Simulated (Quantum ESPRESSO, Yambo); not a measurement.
# WO3 (Pm-3m): G0W0 with Yambo, start to end, part 3 of 3

How does a plane-wave GW calculation on WO3 (Pm-3m) run from the first input to the gap?

Quantum ESPRESSO 7.5 and Yambo 5.3.0; PBEsol and many-body steps on it, plane waves. Known limits of the many-body steps: not at the basis limit; no spin-orbit coupling; coarse k mesh.

So far. Step 3 (Bands along the symmetry lines): The gap is 0.585 eV, as in the run before at this level. Step 4 (Empty states on the mesh, 4×4×4 mesh, 97 bands): On this mesh the gap is 0.585 eV.

## 6. Screening and self-energy, 4×4×4 mesh, 97 bands, screening to 122.5 eV

G0W0 replaces the xc potential by the self-energy, built once from these orbitals. Only a window of levels is corrected, while the sums run over the empty bands that the input names.

This step: G0W0 on PBEsol, plane waves, norm-conserving pseudopotentials.

Contents of gw1.in:

```
HF_and_locXC
gw0
dyson
ppa
em1d
rim_cut
RandQpts= 1000000
RandGvec= 1 RL
EXXRLvcs= 72 Ry
VXCRLvcs= 288 Ry
Chimod= "HARTREE"
% BndsRnXp
 1 | 97 |
%
NGsBlkXp= 9 Ry
% LongDrXp
 1 | 1 | 1 |
%
% GbndRnge
 1 | 97 |
%
DysSolver= "n"
ExtendOut
PPAPntXp= 27.21138 eV
% QPkrange
 1 | 10 | 8 | 22 |
%
```

Command:

```console
$ OMP_NUM_THREADS=1 mpirun -n 4 yambo -F gw1.in -J gw1 -C gw1 > gw1.log
```

Log:

```text
 Yambo, version 5.3.0

 [02] CORE Variables Setup
 =========================

  [... cell, symmetries and grids as in the set-up ...]

  [02.05] Energies & Occupations
  ==============================

  [X] === General ===
  [X] Electronic Temperature                        :  0.000000  0.000000 [eV K]
  [X] Bosonic    Temperature                        :  0.000000  0.000000 [eV K]
  [X] Finite Temperature mode                       : no
  [X] El. density                                   :  0.58033E+24 [cm-3]
  [X] Fermi Level                                   :  5.930474 [eV]

  [X] === Gaps and Widths ===
  [X] Conduction Band Min                           :  0.585310 [eV]
  [X] Valence Band Max                              :  0.000000 [eV]
  [X] Filled Bands                                  :  16
  [X] Empty Bands                                   :   17   97
  [X] Direct Gap                                    :  1.637047 [eV]
  [X] Direct Gap localized at k                     :  1
  [X] Indirect Gap                                  :  0.585310 [eV]
  [X] Indirect Gap between kpts                     :  10   1
  [X] Last valence band width                       :  1.084427 [eV]
  [X] 1st conduction band width                     :  4.925426 [eV]

 [03] Transferred momenta grid and indexing
 ==========================================

 IBZ Q-points                                      :  10
 BZ  Q-points                                      :   64

 K/Q-points units:
 rlu = crystal or reduced units; cc = cartesian coordinates; iku = interal k-units

 Q [ 1]         [rlu]:  0.000000  0.000000  0.000000
 Q [ 2]         [rlu]:  0.000000  0.000000  0.250000
 Q [ 3]         [rlu]:  0.000000  0.000000 -0.500000
 Q [ 4]         [rlu]:  0.000000  0.250000  0.250000
 Q [ 5]         [rlu]:  0.000000  0.250000 -0.500000
 Q [ 6]         [rlu]:  0.000000 -0.500000 -0.500000
 Q [ 7]         [rlu]:  0.250000  0.250000  0.250000
 Q [ 8]         [rlu]:  0.250000  0.250000 -0.500000
 Q [ 9]         [rlu]:  0.250000 -0.500000 -0.500000
 Q [10]         [rlu]: -0.500000 -0.500000 -0.500000

 [04] Coloumb potential Random Integration (RIM)
 ===============================================

  [04.01] RIM initialization
  ==========================

  * Diagonal components only detected *

  8 x (sBL volume)        :  0.083325 [a.u.]
  sBZ random points       :  1000000
  Points outside the sBZ  :   7992674
  RL volume               :  0.666602 [a.u.]
  Integrated volume       :  0.667213 [a.u.]

  [04.02] RIM integrals
  =====================

  Gamma point sphere radius             :  0.079228 [a.u.]
  Points outside the sphere             :   799758
  [Int_sBZ(q=0) 1/q^2]*(Vol_sBZ)^(-1/3) =:  7.677921
                                 should be <:  7.795600

  Summary of Coulomb integrals for non-metallic bands |Q|[au] RIM/Bare

  Q [1] 0.100000E-4 0.984904 * Q [2] 0.218388 1.050352
  Q [4] 0.308847 1.048056 * Q [7] 0.378259 1.034451
  Q [3] 0.436776 1.019613 * Q [5] 0.488331 1.017752
  Q [8] 0.534939 1.015471 * Q [6] 0.617695 1.012155
  Q [9] 0.655164 1.010963 * Q [10] 0.756518 1.008585

 [05] Dipoles
 ============

  [05.01] Setup: observables and procedures
  =========================================

  [WARNING] [x,Vnl] slows the Dipoles computation. To neglect it rename the ns.kb_pp file

 [06] Dynamic Dielectric Matrix (PPA)
 ====================================

 [WR./gw1//ndb.pp]---------------------------------------------------------------
  Brillouin Zone Q/K grids (IBZ/BZ)                :   10   64   10   64
  RL vectors                                       :   4945 [WF]
  Coulomb cutoff potential                         : none
  Electronic Temperature                           :  0.000000 [K]
  Bosonic    Temperature                           :  0.000000 [K]
  PPA    diel. fun.  energies                      : Perdew, Burke & Ernzerhof SOL(X)+Perdew, Burke & Ernzerhof SOL(C)
  wavefunctions                                    : Perdew, Burke & Ernzerhof SOL(X)+Perdew, Burke & Ernzerhof SOL(C)
  Global Gauge                                     : length
  X matrix size                                    :  179
  X band range                                     :    1   97
  X e/h energy range                               : -1.000000 -1.000000 [eV]
  X Time ordering                                  : R
  X Hxc Kernel                                     : HARTREE
  X Drude frequency                                :  0.000000  0.000000
  X poles                                          :  100.0000 [o/o]
  RL vectors in the sum                            :   4945
  [r,Vnl] included                                 : yes
  Field direction                                  :  0.577350E-5  0.577350E-5  0.577350E-5
  BZ energy Double Grid                            : no
  BZ energy DbGd points                            : 0
  BZ Q point size factor                           : -1.000000
  X Optical Averaged directions                    : none

 [07] Local Exchange-Correlation + Non-Local Fock
 ================================================

 [VXC] Plane waves :  30839
 [EXS] Plane waves :   3911

 QP @ state[ 1 ] K range:   1  10
 QP @ state[ 1 ] b range:   8  22

 [xc] Functional : Perdew, Burke & Ernzerhof SOL(X)+Perdew, Burke & Ernzerhof SOL(C)
 [xc] LIBXC used to calculate xc functional
  PP Number of Atomic Species                      :  2
  NLCC RL compoments                               :  30839
  PP Number of Atomic Species                      :  2
  NLCC RL compoments                               :  30839

 [xc] E_xc :  -17.86001 [Ha]
      E_xc :  -35.72002 [Ry]

  Local XC kind (lXC) : Perdew, Burke & Ernzerhof SOL(X)+Perdew, Burke & Ernzerhof SOL(C)
  Non-Local XC kind (nlXC) : Hartree-Fock

  Corrections @ K [1] :  [eV]
 <8|nlXC|8> = -24.39766 -0.12975E-16 <8|lXC|8> = -18.74042  0.37763E-15
 <9|nlXC|9> = -24.39765  0.23209E-17 <9|lXC|9> = -18.74042  0.94408E-16
 <10|nlXC|10> = -24.39765  0.87154E-17 <10|lXC|10> = -18.74042 -0.14161E-15
 <11|nlXC|11> = -24.24585 -0.19334E-16 <11|lXC|11> = -19.28857 -0.47204E-16
 <12|nlXC|12> = -24.24599 -0.86301E-17 <12|lXC|12> = -19.28857  0.000000
 <13|nlXC|13> = -24.24590 -0.37855E-18 <13|lXC|13> = -19.28857  0.37763E-15
 <14|nlXC|14> = -25.14111  0.66695E-17 <14|lXC|14> = -20.31592  0.94408E-16
 <15|nlXC|15> = -25.14105  0.11463E-16 <15|lXC|15> = -20.31592  0.75527E-15
 <16|nlXC|16> = -25.14104 -0.87724E-17 <16|lXC|16> = -20.31592 -0.18882E-15
 <17|nlXC|17> = -11.47323 -0.56391E-17 <17|lXC|17> = -16.43210 -0.18882E-15
[...]
Corrections @ K [2] :  [eV]
[...]
Corrections @ K [3] :  [eV]
[...]
Corrections @ K [4] :  [eV]
[...]
Corrections @ K [5] :  [eV]
[...]
[... 4 further k-points ...]
  Corrections @ K [10] :  [eV]
[...]
<18|nlXC|18> = -12.43687 -0.15117E-17 <18|lXC|18> = -19.30133  0.70806E-16
 <19|nlXC|19> = -12.43685 -0.17539E-17 <19|lXC|19> = -19.30133 -0.47204E-16
 <20|nlXC|20> = -1.847690 -0.86676E-18 <20|lXC|20> = -5.557909  0.88508E-17
 <21|nlXC|21> = -13.92494 -0.16738E-17 <21|lXC|21> = -22.16754  0.16521E-15
 <22|nlXC|22> = -13.92494 -0.66255E-18 <22|lXC|22> = -22.16755 -0.59005E-16

  [07.01] Hartree-Fock occupations report
  =======================================

  [Hartree-Fock] === General ===
  [Hartree-Fock] Electronic Temperature             :  0.000000  0.000000 [eV K]
  [Hartree-Fock] Bosonic    Temperature             :  0.000000  0.000000 [eV K]
  [Hartree-Fock] Finite Temperature mode            : no
  [Hartree-Fock] El. density                        :  0.58033E+24 [cm-3]
  [Hartree-Fock] Fermi Level                        :  5.930474 [eV]

  [Hartree-Fock] === Gaps and Widths ===
  [Hartree-Fock] Conduction Band Min                :  5.544178 [eV]
  [Hartree-Fock] Valence Band Max                   : -4.924283 [eV]
  [Hartree-Fock] Filled Bands                       :  16
  [Hartree-Fock] Empty Bands                        :   17   97
  [Hartree-Fock] Direct Gap                         :  11.42103 [eV]
  [Hartree-Fock] Direct Gap localized at k          :  1
  [Hartree-Fock] Indirect Gap                       :  10.46846 [eV]
  [Hartree-Fock] Indirect Gap between kpts          :  10   1
  [Hartree-Fock] Last valence band width            :  1.025404 [eV]
  [Hartree-Fock] 1st conduction band width          :  6.831019 [eV]

 [08] Dyson equation: Newton solver
 ==================================

  [08.01] G0W0 (W PPA)
  ====================

  [  GW  ] Bands range     :    1   97
  [GW/PPA] G damping       :  0.100000 [eV]

  QP @ state[ 1 ] K range:   1  10
  QP @ state[ 1 ] b range:   8  22

   Sc/G bands                                       :    1   97
   Sc/G damping                                     :  0.100000 ev
   Sc bands terminator                              : no
   Sx RL components                                 :   3911

   QP @ state[ 1 ] K range                          :   1  10
   QP @ state[ 1 ] b range                          :   8  22
   GF energies kind                                 : Perdew, Burke & Ernzerhof SOL(X)+Perdew, Burke & Ernzerhof SOL(C)
   GF WF`s kind                                     : Perdew, Burke & Ernzerhof SOL(X)+Perdew, Burke & Ernzerhof SOL(C)
   Xs energies kind                                 : Perdew, Burke & Ernzerhof SOL(X)+Perdew, Burke & Ernzerhof SOL(C)
   Xs WF`s kind                                     : Perdew, Burke & Ernzerhof SOL(X)+Perdew, Burke & Ernzerhof SOL(C)

 [11] Game Over & Game summary
```

Numbers from this step:

```yaml
g0w0_gap_on_the_mesh: 1.415 eV
starting_gap_on_the_mesh: 0.5853 eV
k_of_the_valence_top: -0.5, -0.5, -0.5
k_of_the_conduction_bottom: 0, 0, 0
least_direct_g0w0_gap_on_the_computed_points: 2.568 eV
z_at_the_valence_top: 0.7485
z_at_the_conduction_bottom: 0.8060
```

The gap on the mesh goes from 0.59 eV to 1.42 eV, a correction of +0.83 eV.

Limits: finite bands, cutoff and mesh; no spin-orbit coupling; coarse k mesh. v1 is the top filled band, c1 the lowest empty one. Levels before and after the correction, in eV, zero at the valence-band top of each column:

```tsv
	conduction bottom	valence top
Kohn-Sham	0.59	0.00
G0W0	1.42	0.00
```

```tsv
	level	energy (eV)
Kohn-Sham	Γ v3-v1	-1.052
Kohn-Sham	Γ c1-c3	0.585
Kohn-Sham	(-0.5 -0.5 -0.5) v3-v1	0.000
Kohn-Sham	(-0.5 -0.5 -0.5) c1-c3	5.511
G0W0	Γ v3-v1	-1.154
G0W0	Γ c1-c3	1.415
G0W0	(-0.5 -0.5 -0.5) v3-v1	0.000
G0W0	(-0.5 -0.5 -0.5) c1-c3	6.697
```

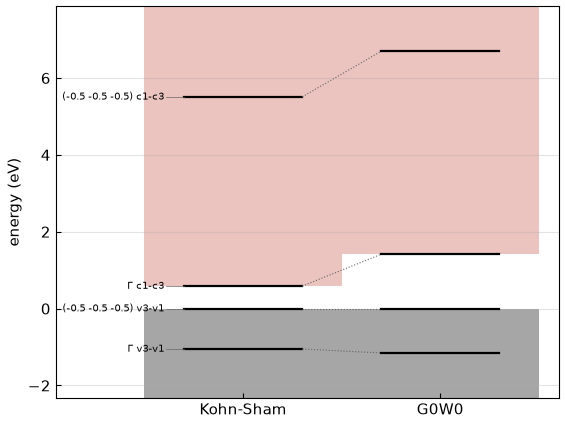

Levels before and after the correction. Shaded: valence and conduction bands.

## 7. Where the time went

Times are wall times on the hardware named with each run, good to a factor of about two.

```tsv
step	time	memory (GiB)
ground state	8.4 s	0.28
bands along the symmetry lines	5.2 s	0.24
empty states on the mesh	11 s	0.33
```

## 8. Results

```
PBEsol gap           : 0.59 eV, indirect
G0W0 gap on the mesh : 1.42 eV
GW settings          : 4×4×4 mesh, 97 bands, screening to 122.5 eV, Godby-Needs plasmon pole
known limits         : not at the basis limit; no spin-orbit coupling; coarse k mesh
```

G0W0 moves the gap on the mesh from 0.59 eV to 1.42 eV (+0.83 eV), with Z of 0.75 and 0.81 at the edges. The dearest step here is «screening and self-energy». Bands and cutoff are finite, so the gap is not at the basis limit. The miss can reach some tenths of an eV and take either sign; the mesh is an error of its own. The 4×4×4 mesh is coarse for this cell, which bears on the long-range parts of exchange and screening. The many-body steps are scalar-relativistic: spin-orbit coupling is not in them.

[Paths, hosts, dates, memory and timing lines, banners, echoed tables and standing remarks are left out of the program output.]

[Logs are printed without paths, hosts, clocks, repeated set-up lines and the standing remarks that a program may print on its own settings, such as how far it seeks lower states.]

[Runs of the session that timed out or met a known fault of the program may be left out.]

[Hosts, paths, dates, database ids (printed as entryN), source tags and the programs' standing remarks are cut or masked in the printed files.]
